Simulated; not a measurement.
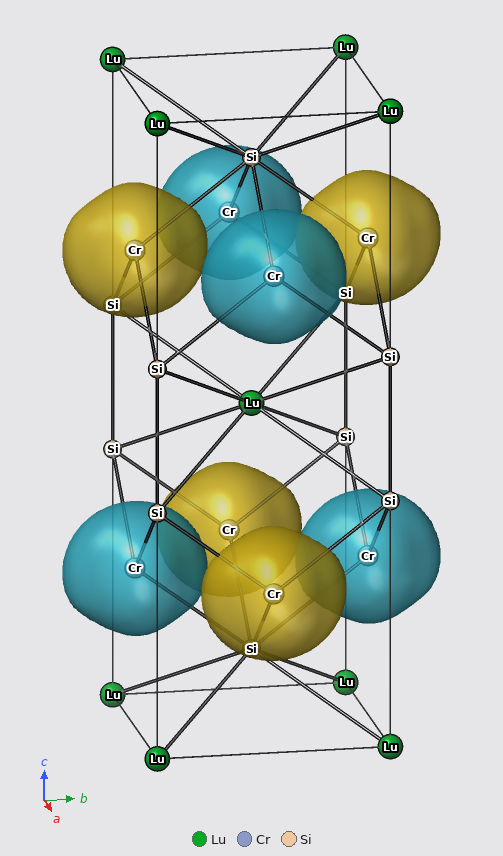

*LuCr₂Si₂. Isosurfaces of the spin density (up minus down) at +0.06 (yellow) and −0.06 e/Å³ (cyan), seen slightly off an axis. Sticks mark near contacts.*

Space group I4/mmm; a structure from a database of computed crystals, not necessarily the ambient phase; computed pressure about 3 GPa in this cell; the program warned that a starting moment wasn't kept; spin-polarised.

Method: the program Kohn-Sham DFT of a periodic cell, PBE, built-in PAW.

The density is the valence pseudo-density of a PAW calculation; it isn't the true density close to the nuclei.

Where is the spin, and how is it ordered?

The spin density sits on Cr: +1.6 μB (×2) and −1.6 μB (×2) in one cell of 10 atoms: antiferromagnetic in this solution, which needn't be the ground state, with every nearest magnetic neighbour opposed. The cell of the calculation (5 atoms) carries 0.0 μB of net spin moment.

Run time: the PBE single point behind this (5 atoms in its input) needed 4.9 min (wall time) on 2 threads of Arm Neoverse V1, with a peak memory of 1.9 GiB. The host was shared with other jobs. The program was a development build.
